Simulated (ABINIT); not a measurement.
Phonon calculation, with input and output: BAs (part 1 of 3)

The run: phonon calculation of BAs (F-43m, 2 atoms in the cell). Method and program: Kohn-Sham DFT of a periodic cell, LDA, JTH PAW LDA v2.0, no spin polarisation (ABINIT 10.8.3).

The structure derives from an entry of the Crystallography Open Database.

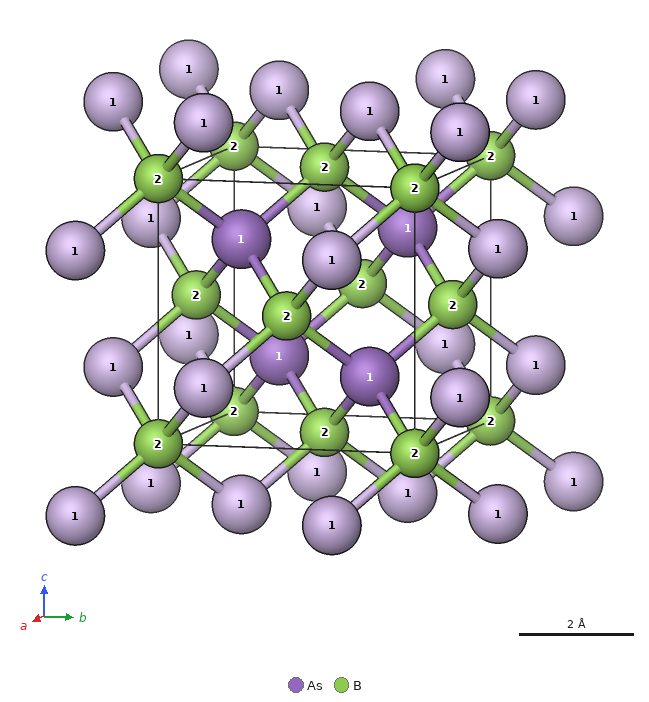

*The structure (ball-and-stick view of the cell 4 times as large as that of the calculation, set on its symmetry axes, seen slightly off an axis; neighbours outside the cell are drawn fainter; atoms are numbered from 1 in the order of the input).*

### Input
```
ndtset 3

pp_dirpath "./"
pseudos "As.LDA_PW-JTH.xml, B.LDA_PW-JTH.xml"

acell 3*1.0 Angstrom
rprim
     0.0000000000     2.3652016400     2.3652016400
     2.3652016400     0.0000000000     2.3652016400
     2.3652016400     2.3652016400     0.0000000000
ntypat 2
znucl 33 5
natom 2
typat 1 2
chkprim 0
chksymtnons 0
tolsym 1.0e-6
xred
            3/4            3/4            3/4
            0.0            0.0            0.0

ecut 272.113862 eV
pawecutdg 20.0
ecutsm 0.5

ngkpt 4 4 4
nshiftk 4
shiftk
     0.5000000000     0.5000000000     0.5000000000
     0.5000000000     0.0000000000     0.0000000000
     0.0000000000     0.5000000000     0.0000000000
     0.0000000000     0.0000000000     0.5000000000

ixc 7

nband 9
occopt 1

nstep 80
diemac 6.0

prteig 0
prtebands 0
prtwf 0
prtden 0
prtpot 0

kptopt1 1
tolvrs1 1.0e-15
prtwf1 1

iscf2 -3
rfelfd2 2
rfdir2 1 1 1
getwfk2 1
kptopt2 2
nqpt2 1
qpt2 0.0 0.0 0.0
tolwfr2 1.0e-18
prtwf2 1

rfelfd3 3
rfphon3 1
rfatpol3 1 2
rfdir3 1 1 1
getwfk3 1
getddk3 2
kptopt3 2
nqpt3 1
qpt3 0.0 0.0 0.0
tolvrs3 1.0e-9
```

### File mrgddb.in
```
merged_DDB
BAs
2
runo_DS1_DDB
runo_DS3_DDB
```

### File anaddb.abi
```
ddb_filepath "merged_DDB"
output_file "anaddb.abo"
outdata_prefix "ana"
asr 1
chneut 1
dipdip 1
dieflag 1
enunit 0
nfreq 1
frmin 0.0
frmax 0.0
eivec 1
nph1l 1
qph1l 0.0 0.0 0.0 1.0
nph2l 3
qph2l
  1.0 0.0 0.0 0.0
  0.0 1.0 0.0 0.0
  0.0 0.0 1.0 0.0
```

Run on 1 thread of Arm Neoverse V2, 24 GiB of memory available, shared host.

Launched with:
```bash
abinit run.abi > log 2>&1
mrgddb < mrgddb.in > mrgddb.log 2>&1
anaddb anaddb.abi > anaddb.log 2>&1
```

### The program's output
```
.Version 10.8.3 of ABINIT
 DATASET    1 : space group F-4 3 m (#216); Bravais cF (face-center cubic)
================================================================================
 Values of the parameters that define the memory need for DATASET  1.
     intxc =       0    ionmov =       0      iscf =      17    lmnmax =      18
     lnmax =       6     mgfft =      18  mpssoang =       3    mqgrid =    3001
     natom =       2  nloc_mem =       2    nspden =       1   nspinor =       1
    nsppol =       1      nsym =      24    n1xccc =       1    ntypat =       2
    occopt =       1   xclevel =       1
       mpw =         280          nfft =        5832          nkpt =          10
 PAW method is used; the additional fine FFT grid is defined by:
   mgfftf=        27    nfftf =     19683
================================================================================
================================================================================

 DATASET    2 : space group F-4 3 m (#216); Bravais cF (face-center cubic)
================================================================================
 Values of the parameters that define the memory need for DATASET  2 (RF).
     intxc =       0      iscf =      -3    lmnmax =      18     lnmax =       6
     mgfft =      18  mpssoang =       3    mqgrid =    3001     natom =       2
  nloc_mem =       2    nspden =       1   nspinor =       1    nsppol =       1
      nsym =      24    n1xccc =       1    ntypat =       2    occopt =       1
   xclevel =       1
      nfft =        5832          nkpt =         128
================================================================================
================================================================================

 DATASET    3 : space group F-4 3 m (#216); Bravais cF (face-center cubic)
================================================================================
 Values of the parameters that define the memory need for DATASET  3 (RF).
     intxc =       0      iscf =       7    lmnmax =      18     lnmax =       6
     mgfft =      18  mpssoang =       3    mqgrid =    3001     natom =       2
  nloc_mem =       2    nspden =       1   nspinor =       1    nsppol =       1
      nsym =      24    n1xccc =       1    ntypat =       2    occopt =       1
   xclevel =       1
      nfft =        5832          nkpt =         128
================================================================================
================================================================================

--------------------------------------------------------------------------------
------------- Echo of variables that govern the present computation ------------
--------------------------------------------------------------------------------
 -outvars: echo values of preprocessed input variables --------
            acell      1.8897261259E+00  1.8897261259E+00  1.8897261259E+00 Bohr
              amu      7.49215900E+01  1.08110000E+01
          chkprim           0
      chksymtnons           0
           diemac      6.00000000E+00
             ecut      9.99999998E+00 Hartree
           ecutsm      5.00000000E-01 Hartree
           getddk1          0
           getddk2          0
           getddk3          2
           getwfk1          0
           getwfk2          1
           getwfk3          1
             iscf1         17
             iscf2         -3
             iscf3          7
              ixc           7
           jdtset        1    2    3
                       outvar_i_n : Printing only first  50 k-points.
           kptopt1          1
           kptopt2          2
           kptopt3          2
         kptrlatt        4   -4    4     -4    4    4     -4   -4    4
          kptrlen      3.57566667E+01
            natom           2
            nband1          9
            nband2          9
            nband3          9
           ndtset           3
            ngfft          18      18      18
          ngfftdg          27      27      27
             nkpt1         10
             nkpt2        128
             nkpt3        128
             nqpt1          0
             nqpt2          1
             nqpt3          1
            nstep          80
             nsym          24
           ntypat           2
        optdriver1          0
        optdriver2          1
        optdriver3          1
        pawecutdg      2.00000000E+01 Hartree
           prtden           0
        prtebands           0
           prteig           0
            prtwf1          1
            prtwf2          1
            prtwf3          0
           rfelfd1          0
           rfelfd2          2
           rfelfd3          3
           rfphon1          0
           rfphon2          0
           rfphon3          1
            rprim      0.0000000000E+00  2.3652016400E+00  2.3652016400E+00
                       2.3652016400E+00  0.0000000000E+00  2.3652016400E+00
                       2.3652016400E+00  2.3652016400E+00  0.0000000000E+00
           shiftk      5.00000000E-01  5.00000000E-01  5.00000000E-01
          spgroup         216
           tolsym      1.00000000E-06
           tolvrs1     1.00000000E-15
           tolvrs2     0.00000000E+00
           tolvrs3     1.00000000E-09
           tolwfr1     0.00000000E+00
           tolwfr2     1.00000000E-18
           tolwfr3     0.00000000E+00
            typat      1  2
           useylm           1
                       outvars : Printing only first  50 k-points.
           xangst      3.5478024600E+00  3.5478024600E+00  3.5478024600E+00
                       0.0000000000E+00  0.0000000000E+00  0.0000000000E+00
            xcart      6.7043749982E+00  6.7043749982E+00  6.7043749982E+00
                       0.0000000000E+00  0.0000000000E+00  0.0000000000E+00
             xred      7.5000000000E-01  7.5000000000E-01  7.5000000000E-01
                       0.0000000000E+00  0.0000000000E+00  0.0000000000E+00
            znucl       33.00000    5.00000

================================================================================

 chkinp: Checking input parameters for consistency, jdtset=   1.

 chkinp: Checking input parameters for consistency, jdtset=   2.

 chkinp: Checking input parameters for consistency, jdtset=   3.

================================================================================
== DATASET  1 ==================================================================

--- !DatasetInfo
iteration_state: {dtset: 1, }
dimensions: {natom: 2, nkpt: 10, mband: 9, nsppol: 1, nspinor: 1, nspden: 1, mpw: 280, }
cutoff_energies: {ecut:  10.0, pawecutdg:  20.0, }
electrons: {nelect:   1.80000000E+01, charge:   0.00000000E+00, occopt:   1.00000000E+00, tsmear:   1.00000000E-02, }
meta: {optdriver: 0, ionmov: 0, optcell: 0, iscf: 17, paral_kgb: 0, }
...

 Exchange-correlation functional for the present dataset will be:
  LDA: Perdew-Wang 92 LSD fit to Ceperley-Alder data - ixc=7
  J.P.Perdew and Y.Wang, PRB 45, 13244 (1992)

 Real(R)+Recip(G) space primitive vectors, cartesian coordinates (Bohr,Bohr^-1):
 R(1)=  0.0000000  4.4695833  4.4695833  G(1)= -0.1118673  0.1118673  0.1118673
 R(2)=  4.4695833  0.0000000  4.4695833  G(2)=  0.1118673 -0.1118673  0.1118673
 R(3)=  4.4695833  4.4695833  0.0000000  G(3)=  0.1118673  0.1118673 -0.1118673
 Unit cell volume ucvol=  1.7857930E+02 bohr^3
 Angles (23,13,12)=  6.00000000E+01  6.00000000E+01  6.00000000E+01 degrees

 Coarse grid specifications (used for wave-functions):

 getcut: wavevector=  0.0000  0.0000  0.0000  ngfft=  18  18  18
         ecut(hartree)=     10.000   => boxcut(ratio)=   2.00660

 Fine grid specifications (used for densities):

 getcut: wavevector=  0.0000  0.0000  0.0000  ngfft=  27  27  27
         ecut(hartree)=     20.000   => boxcut(ratio)=   2.04622

--- Pseudopotential description ------------------------------------------------
- pspini: atom type   1  psp file is ./As.LDA_PW-JTH.xml
 Pseudopotential format is: paw10
 basis_size (lnmax)=  6 (lmn_size= 18), orbitals=   0   0   1   1   2   2
 Spheres core radius: rc_sph= 2.10391912
 Shapefunction is BESSEL type: shapef(r,l)=aa(1,l)*jl(q(1,l)*r)+aa(2,l)*jl(q(2,l)*r)
 Radius for shape functions =  1.70360438
 Compensation charge density is not taken into account in XC energy/potential

- pspini: atom type   2  psp file is ./B.LDA_PW-JTH.xml
 Pseudopotential format is: paw10
 basis_size (lnmax)=  4 (lmn_size=  8), orbitals=   0   0   1   1
 Spheres core radius: rc_sph= 1.70616958
 Shapefunction is SIN type: shapef(r)=[sin(pi*r/rshp)/(pi*r/rshp)]**2
 Radius for shape functions =  1.40269776
 Compensation charge density is not taken into account in XC energy/potential

   4.70869605E+02                                ecore*ucvol(ha*bohr**3)
--------------------------------------------------------------------------------

================================================================================

--- !BeginCycle
iteration_state: {dtset: 1, }
solver: {iscf: 17, nstep: 80, nline: 4, wfoptalg: 10, }
tolerances: {tolvrs: 1.00E-15, }
...

     iter   Etot(hartree)      deltaE(h)  residm     nres2
 ETOT  1  -116.72050993478    -1.167E+02 9.055E-01 1.963E+00
 ETOT  2  -117.01121771442    -2.907E-01 2.645E-05 3.734E-01
 ETOT  3  -117.00794471252     3.273E-03 7.628E-05 4.869E-02
 ETOT  4  -117.00764293759     3.018E-04 2.260E-05 2.794E-03
 ETOT  5  -117.00763816813     4.769E-06 4.688E-06 4.137E-04
 ETOT  6  -117.00763670890     1.459E-06 1.015E-07 1.198E-05
 ETOT  7  -117.00763676962    -6.073E-08 3.635E-09 8.077E-07
 ETOT  8  -117.00763676699     2.629E-09 5.213E-11 2.471E-08
 ETOT  9  -117.00763676681     1.848E-10 7.108E-13 3.359E-09
 ETOT 10  -117.00763676677     3.790E-11 4.073E-13 1.656E-10
 ETOT 11  -117.00763676677     7.248E-13 6.334E-15 7.206E-13
 ETOT 12  -117.00763676677    -2.700E-13 2.065E-16 1.578E-13
 ETOT 13  -117.00763676677     9.948E-14 2.332E-17 3.545E-15
 ETOT 14  -117.00763676677     1.421E-13 2.266E-18 1.792E-16

 At SCF step   14       nres2   =  1.79E-16 < tolvrs=  1.00E-15 =>converged.

 Cartesian components of stress tensor (hartree/bohr^3)
  sigma(1 1)=  8.52670195E-06  sigma(3 2)=  0.00000000E+00
  sigma(2 2)=  8.52670195E-06  sigma(3 1)=  0.00000000E+00
  sigma(3 3)=  8.52670195E-06  sigma(2 1)=  0.00000000E+00
```

Time and hardware: the LDA phonon run behind this took 44 s of wall time on one thread of Arm Neoverse V2. The machine was shared with other jobs.
